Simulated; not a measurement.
# Ti_Si in SiO2 (P3_121), charge −1, part 2 of 2

Aim: the structure, spin and electronic states of Ti_Si in SiO2 (P3_121) with charge −1. The model is a cell of 72 host atoms with 1 Si taken out and 1 Ti put in.

Plane-wave PAW DFT, r2SCAN; relaxation and single points of a defect supercell at fixed charge in a uniform background.

So far: The starting structure; Relaxation, r2SCAN.

**2. Relaxation, r2SCAN (continued)**

Level of this step: plane-wave PAW DFT, r2SCAN; relaxation of all atoms of a defect supercell at fixed charge in a uniform background; PAW set soft_1.

The steps of the relaxation:

```
step  energy less that of the first step (eV)  largest force component (eV/Å)
   1                                   0.0000                         14.1744
   2                                  -4.9319                          6.9312
   3                                  -7.6528                          2.9795
   4                                  -8.2886                          0.4602
   5                                  -8.4051                          0.1903
   6                                  -8.4168                          0.0672
   7                                  -8.4179                          0.0174
   8                                  -8.4179                          0.0174
```

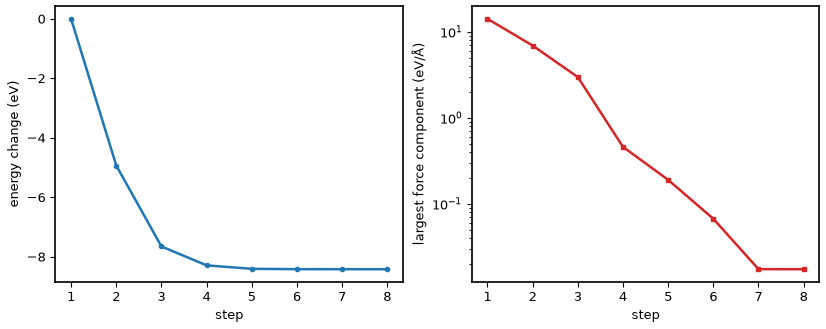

Energy and largest force along the relaxation.

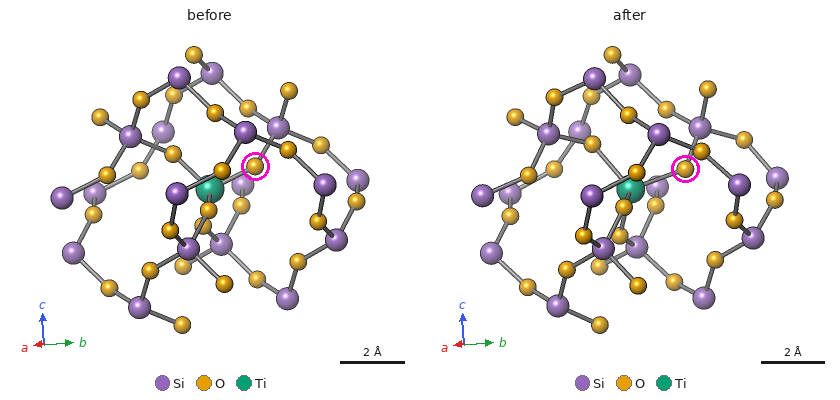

Before and after: the atoms that start within 5 Å of the centre. O14, which moves most, is ringed if it is among them.

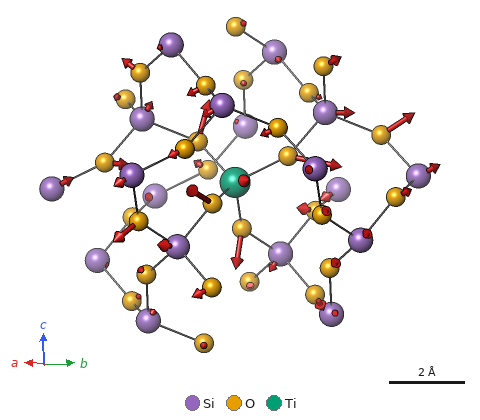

Displacements in the relaxation from the typed sites near the centre, exaggerated, the mean shift taken out; the longest in the cell stands for 0.45 Å.

The atoms that moved most (Å, from the sites as typed, ahead of the random displacement, the mean shift of all atoms taken out):

```
atom      dx      dy      dz  length
 O14  -0.170   0.401  -0.106   0.448
  O9   0.432   0.053   0.107   0.448
  O4   0.097  -0.003  -0.317   0.332
 O16  -0.053   0.081   0.317   0.331
 O34  -0.185   0.188   0.163   0.310
 O40   0.255  -0.066  -0.163   0.310
Si30  -0.115   0.143  -0.006   0.184
Si38   0.181  -0.028   0.007   0.183
```

The largest force component ends at 0.0174 eV/Å, within the tolerance of 0.02 eV/Å. The energy fell by 8.42 eV, counted from the randomly displaced start.

Neighbours of Ti10 at the end:

```
atom  distance (Å)
  O9         1.890
 O14         1.890
 O16         1.899
  O4         1.899
Si30         3.157
Si38         3.157
Si12         3.166
 Si2         3.166
```

**3. Single point on the relaxed structure**

Defect states can disperse in a cell of this size, so the energy is taken again at a 2×2×2 shifted mesh, on the relaxed structure. This run also reports how far each state near the gap is spread, and the spin density at the nuclei.

The sampling is now a 2×2×2 shifted mesh.

File qm1_M1.point/input.yaml:

```yaml
crystal:
  checkpoint: "../qm1_M1.relax.run"
  host: checkpoint
total_charge: -1
basis:
  ecutwfc: 500
  xc_grid: 2
hamiltonian:
  xc: r2scan
  pseudopotentials: { kind: paw, paw: { folder: soft_1 } }
kpoints:
  mp_grid: { grid: [2, 2, 2], shift: [0.5, 0.5, 0.5] }
magnetization:
  spin_polarized: true
  initial_magnetization: 1
  spin_locking: { lock_magnetization: hard }
scf:
  occupations: { method: fermi_dirac, width: 0.01 }
  max_iter: 60
output:
  forces: true
  eigenvalues: true
  charged_corrections:
    epsilon: [2.49, 2.49, 2.52]
    static_epsilon: [4.64, 4.64, 4.86]
    defect_position: [0.265514, 0.265514, 0.5]
  eigenstates: { localisation: true }
  populations: true
  efg: {}
  band_densities: [{ bands: [v1, v1] }, { bands: [c1, c1] }]
  write_density: true
  write_potential: true
  volumetric_format: npy
  elf: true
checkpoint:
  read: "../qm1_M1.relax.run"
  write: "../qm1_M1.point.run"
  compress: false
  write_wavefunctions: false
  write_every: 100000
```

Launch:

```console
> dft run input.yaml --threads 8 --pin off --max-ram 22609MiB --backend cpu --events-out ev --progress --plain --runs-dir out
```

Numbers of over 12 decimals in the logs are rounded to 6 here.

The log of the run:

```text
[...]
crystal.checkpoint: the structure is that of <dir>, a `relax` run, at its step 8: its result, under r2scan at a charge of -1 e; 72 atoms read, 0 with a starting moment; crystal.structure_sha256 for this input is
[...]
Crystal: 72 atoms, lattice volume = 908.797 Å³
Basis set: ecut = 500 eV, 23025 PW (Γ), exchange–correlation on 144×144×160 points (8 copies of the dense FFT grid, shifted against one another)
Bands: 269, of which v1, the nominal top of the filled ones, is band 197 counted from 1 (196 counted from 0)
Symmetry: 1 space group operations
[...]
k-points: 4 of 8 (time reversal used)
[...]
Stability of the state it starts from, as read at its close in the collinear treatment: not read, because the mixer in use, unlike msr1, does not test its closes by its own steps (another_mixer); its run was given moments
Starting moments: Σ|m| = 1 μB on 72 of 72 sites; this step starts from the density that it was given
[...]
SCF iter   5: F=-44580.446028 eV  HF=-44580.446028 eV  |F-HF|=8.93e-9  |Δ(HF+E_count)|=   4.82e-8  Δρ=1.20e-6 (↑1.20e-6 ↓1.19e-6)  dr2=5.01e-8  dr2_τ=4.19e-10  dr2_m=4.01e-10  M=1.000 μB ∫|m|=1.089 μB  ethr=2.54e-11  ⟨swp⟩=12.0  Hψ=14246  notcnv=0
SCF 1 converged in 5 iterations: F = -44580.446028 eV  dr2 = 5.01e-8
[...]
this state was not tested for a lower state beside it, because the mixer in use, unlike msr1, does not test its closes by its own steps (another_mixer; see scf.mixing.algorithm and scf.lower_state_search)
SCF converged after 5 iterations
Magnetization: 1.0000 μB (197.0000 up, 196.0000 down)
Absolute magnetization: 1.0830 μB (∫|ρ↑−ρ↓|, with the PAW one-centre terms)
[...]
Per-site moments (μB) at R_I (Å): [(5.31969621258009e-6, 0.665451), (0.00090296, 0.650042), (5.760862789541206e-5, 0.664183), [... 69 left out ...]
Free energy (F): -44580.446028 eV
[...]
Internal energy: -44580.446028 eV  (E = F + TS)
E sigma→0 (E₀):  -44580.446028 eV
Fermi energy:    8.178802 (↑ 8.178802, ↓ 5.880503) eV
[...]
--- Forces (eV/Å), atoms counted from 1 ---
  atom   1  Si    -0.00471932    -0.00490735     0.00108943
  atom   2  Si    -0.00197648    -0.00618348    -0.00121951
  [... 1 atom left out ...]
  atom   4  O      0.00304204    -0.00149501     0.00358575
  [... 4 atoms left out ...]
  atom   9  O     -0.00619460    -0.00834805    -0.00892636
  atom  10  Ti     0.00779506     0.01656988     0.00134635
  [... 1 atom left out ...]
  atom  12  Si    -0.00784047    -0.00577971    -0.00065473
  [... 1 atom left out ...]
  atom  14  O     -0.00044616    -0.01092726     0.00701169
  [... 1 atom left out ...]
  atom  16  O     -0.00179830     0.00396859    -0.00471568
  [... 13 atoms left out ...]
  atom  30  Si    -0.00409336     0.00478564     0.00156204
  [... 7 atoms left out ...]
  atom  38  Si     0.00656308     0.00169511    -0.00054064
  [... 6 atoms left out ...]
  atom  45  O      0.00090663     0.00064458     0.00154160
  [... 27 atoms left out ...]
  max |Σ_I F_I| component: 1.15e-3 eV/Å
--- PAW observables at the nuclei: V_zz in 10²¹ V/m², potentials from the cell's mean, atoms counted from 1 ---
  [... 2 lines on atoms farther from the defect left out ...]
  atom   2  Si V_zz =    -2.814512   η = 0.1372   by run symmetry: allowed
            electrostatic potential = -1354.866027 V   contact ρ = 12845.874847 e/Å³   contact ρ_s (e/Å³): all electrons +0.051408, valence +0.051603
  [... 2 lines on atoms farther from the defect left out ...]
  atom   4  O  V_zz =    +4.671435   η = 0.5354   by run symmetry: allowed
[...]
atom   9  O  V_zz =    +4.480894   η = 0.0234   by run symmetry: allowed
[...]
atom  10  Ti V_zz =    +7.899245   η = 0.4553   by run symmetry: allowed
[...]
atom  12  Si V_zz =    -2.811988   η = 0.1371   by run symmetry: allowed
[...]
atom  14  O  V_zz =    +4.478043   η = 0.0233   by run symmetry: allowed
[...]
atom  16  O  V_zz =    +4.670998   η = 0.5357   by run symmetry: allowed
[...]
atom  30  Si V_zz =    -2.613359   η = 0.5039   by run symmetry: allowed
[...]
atom  38  Si V_zz =    -2.615157   η = 0.5022   by run symmetry: allowed
[...]
atom  45  O  V_zz =    +8.771916   η = 0.1780   by run symmetry: allowed
[...]
F Makov-Payne    = n/a  (the rows are of the electrons' constant alone; dft place-levels tells what screens the charge)
[...]
--- Band table (eV; the first three rows and the last of 8) ---
[...]
[... further k-points left out ...]
--- Löwdin populations: 72 sites ---
  site symbol       q [e]    m [muB]
     0     Si      2.2037     0.0001
     1     Si      2.2536     0.0042
  [... 1 atom left out ...]
     3      O      6.8210     0.0052
  [... 4 atoms left out ...]
     8      O      6.8163     0.0026
     9     Ti     10.6115     0.9521
  [... 1 atom left out ...]
    11     Si      2.2536     0.0042
  [... 1 atom left out ...]
    13      O      6.8163     0.0025
  [... 1 atom left out ...]
    15      O      6.8210     0.0051
  [... 13 atoms left out ...]
    29     Si      2.2534     0.0035
  [... 7 atoms left out ...]
    37     Si      2.2534     0.0035
  [... 6 atoms left out ...]
    44      O      6.7985     0.0003
  [... 27 atoms left out ...]
  spilling = 0.013150 (of n_electrons = 393.000000)
--- Band densities, each state counted as filled ---
  window                                       electrons  max residual (eV)  cut levels
  bands: [v1, v1]                    1.000000 + 1.000000             2.4e-4           0
  bands: [c1, c1]                    1.000000 + 1.000000             2.4e-4           0
```

Elapsed: 2.5 min, on 8 threads of Arm Neoverse V2, shared host; peak memory 10 GiB.

Under r2SCAN at a 2×2×2 shifted mesh the largest force component on this structure is 0.02 eV/Å.

States next to the filling edge at the first k-point, on the run's own zero (eigenstates.tsv). The participation number counts the atoms that a state is spread over, of 72; bands count from 0.

```
spin  band  energy (eV)  occupation  participation  largest share on  share
down   190        2.150        1.00           11.9                O4   0.19
down   191        2.210        1.00           11.0                O9   0.19
down   192        2.273        1.00            8.5               O16   0.24
down   193        2.430        1.00            6.9               O14   0.26
down   194        2.448        1.00            8.2                O9   0.23
down   195        2.645        1.00            5.8                O4   0.27
down   196        9.276        0.00            1.6              Ti10   0.78
down   197        9.543        0.00           65.3               O61   0.02
down   198        9.972        0.00            2.3              Ti10   0.66
down   199       10.218        0.00            8.5              Ti10   0.33
down   200       10.242        0.00            3.0              Ti10   0.57
  up   191        2.186        1.00           11.7                O9   0.19
  up   192        2.215        1.00           11.2               O16   0.19
  up   193        2.408        1.00            7.8               O14   0.24
  up   194        2.434        1.00            8.3                O9   0.22
  up   195        2.627        1.00            6.4                O4   0.24
  up   196        7.773        1.00            1.6              Ti10   0.79
  up   197        8.585        0.00            1.6              Ti10   0.78
  up   198        9.428        0.00            2.0              Ti10   0.70
  up   199        9.533        0.00           59.6              Ti10   0.05
  up   200        9.772        0.00            2.2              Ti10   0.66
  up   201       10.162        0.00            2.5              Ti10   0.62
```

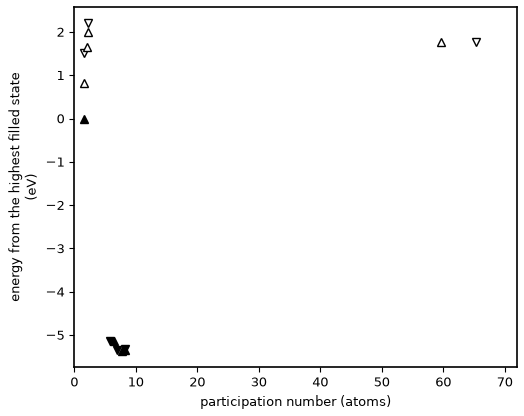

States next to the filling edge at the first k-point: energy against spread. Filled marks are occupied, open marks empty; triangles up and down are the spins.

Under r2SCAN at the first k-point of a 2×2×2 shifted mesh, the highest filled state is spin up, spread over 2 of 72 atoms, and the lowest empty one, 0.81 eV above it, is spin up, spread over 2 of 72 atoms.

Löwdin populations of the atoms near the centre, and their excess over far atoms of the same element, which can also hold differences between inequivalent host sites (the log counts sites from 0):

```
atom  distance from the centre (Å)  electrons  excess
Ti10                          0.17     10.612       -
 O16                          1.81      6.821   0.025
  O4                          1.81      6.821   0.025
 O14                          1.99      6.816   0.021
  O9                          1.99      6.816   0.021
 Si2                          3.08      2.254   0.047
Si12                          3.08      2.254   0.047
Si30                          3.20      2.253   0.047
```

The largest moments in the atoms' spheres: Ti10 0.67, O4 0.00, O16 0.00, O9 0.00, O14 0.00, Si38 0.00 μB.

Contact couplings A = (2/3) μ0 ge μB gN μN ρs / (2S h), for each element's most abundant magnetic isotope:

```
atom  isotope  distance from the centre (Å)  contact spin density (e/Å³)  A (MHz)
Ti10     47Ti                          0.17                       -0.659     24.7
Si38     29Si                          3.22                        0.148    -19.6
Si30     29Si                          3.20                        0.148    -19.4
 Si2     29Si                          3.08                       0.0514     -6.8
Si12     29Si                          3.08                       0.0507     -6.7
 O16      17O                          1.81                      -0.0253      2.3
  O4      17O                          1.81                      -0.0252      2.3
  O8      17O                          3.55                       0.0136     -1.2
 O15      17O                          3.53                       0.0135     -1.2
 O44      17O                          4.26                       0.0108     -1.0
```

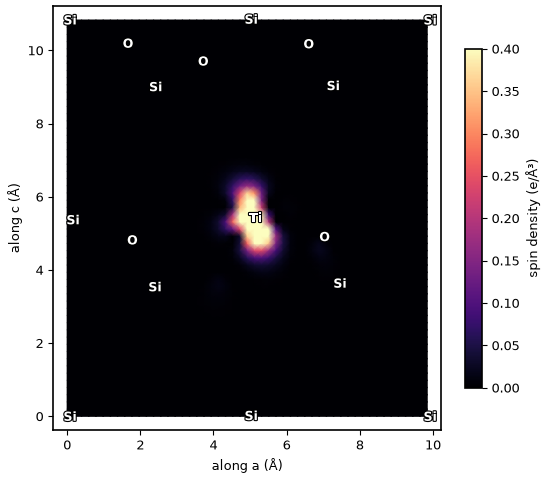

Spin density in the ac plane at fractional y = 0.266, through the centre, with atoms of Si and O and Ti within 0.45 Å of it.

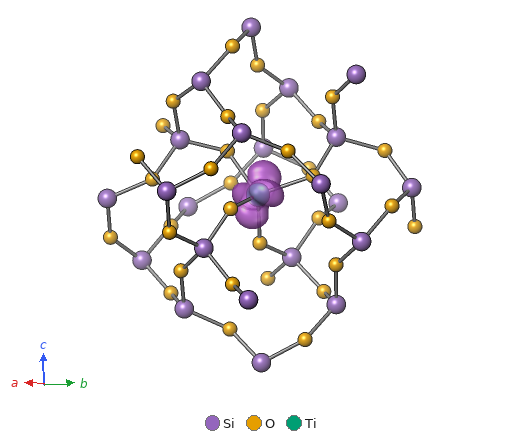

Surface of spin density = 0.091 e/Å³, which holds about 70 % of the integral of its size. Atoms within 5.5 Å of the centre are drawn.

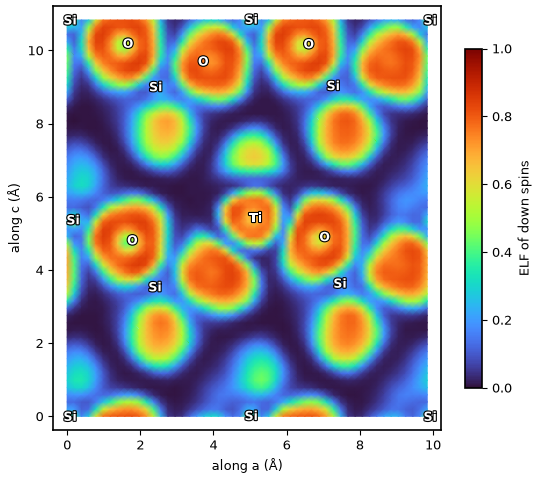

ELF of down spins in the ac plane at fractional y = 0.266, through the centre, with atoms of Si and O and Ti within 0.45 Å of it. It is the smooth field of the valence electrons, not physical close to the nuclei.

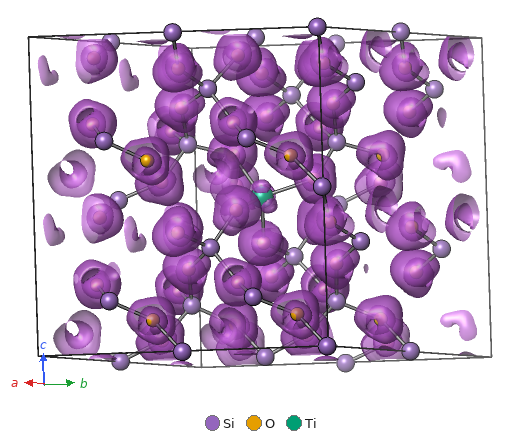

Surface of ELF of down spins = 0.79. Bonds to atoms that aren't drawn are left out.

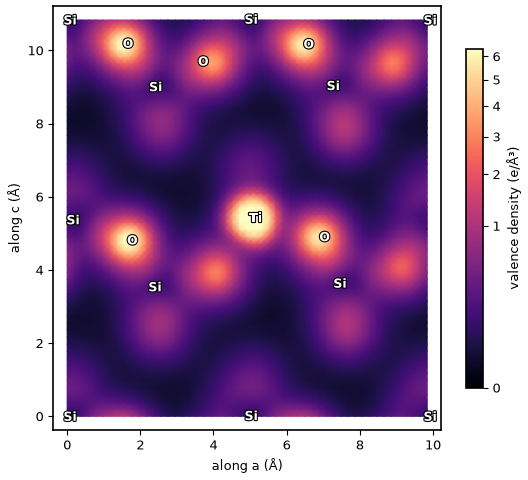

Valence density in the ac plane at fractional y = 0.266, through the centre, with atoms of Si and O and Ti within 0.45 Å of it. It is the smooth field of the valence electrons, not physical close to the nuclei. The colour scale is stretched toward low values.

From the caveats of place-levels on the r2SCAN run of this state at a 2×2×2 shifted mesh, each cut to its opening words:

- charge −1 (1 μB): its alignment with the host at atomic sites is doubtful: the mean over the far sites moves by -0.0506 eV from their farther parts to their nearer, more than [...]
- charge −1 (1 μB): its displacements don't fall off away from the defect: farther atoms stand 0.062 Å off the host's places
- charge −1 (1 μB): flagged: stability check not made

**4. Summary of results**

```yaml
charge: −1
total_moment: 1.00 μB, locked in the input
energy_gained_in_the_first_finished_relaxation_of_this_state_as_set_up: 8.42 eV, from the randomly displaced start
largest_displacement_from_the_ideal_sites: 0.45 Å
neighbours_of_ti10: O 1.89, O 1.89, O 1.90, O 1.90, Si 3.16, Si 3.16, Si 3.17, Si 3.17 Å
correction_by_place_levels_image_charge_and_alignment_r2scan: 0.28 eV
move_of_ti10_off_its_site: 0.17 Å
highest_filled_state_at_the_first_k_point: spin up, spread over 2 of 72 atoms
lowest_empty_state_at_the_first_k_point: 0.81 eV above it, spin up, spread over 2 of 72 atoms
largest_moment_in_an_atom_s_sphere: 0.67 μB on Ti10
largest_contact_hyperfine_coupling: 25 MHz (47Ti, Ti10)
```

**Reading.** At charge −1 the cell relaxes by 8.42 eV from its start (a figure that depends in part on that start) in its first finished relaxation; after the last one (r2SCAN) atoms stand up to 0.45 Å from the ideal sites; at the first k-point the highest filled state is spread over 2 of 72 atoms and the lowest empty one lies 0.81 eV above it. place-levels (r2SCAN) holds charge −1 at 1 μB, and puts (0/−1) at 5.77 eV above the valence top, with a gap of 6.60 eV. The energy fell by 8.418 eV from the randomly displaced start; against the sites as typed, O14 ends farthest off, by 0.45 Å, once the mean shift is taken out. Against a neutral run at the same places, place-levels reads the difference in charge as narrow (0.93 Å where it is widest against the cell, wide from 1.88 Å); the carrier so read can be that of either run. Limits: r2SCAN makes the gap too small and tends to spread out bound carriers.

[Logs are printed without paths, hosts, clocks, repeated set-up lines and the standing remarks that a program may print on its own settings, such as how far it seeks lower states.]

[Hosts, paths, dates, database ids (printed as entryN), source tags and the programs' standing remarks are cut or masked in the printed files.]

[A defect's name tells the site on which it was built; relaxed atoms can leave that site.]

[For some hosts the program warned that the k-mesh of the response run may be too coarse for force constants and the static dielectric constant; such warnings are not shown here.]
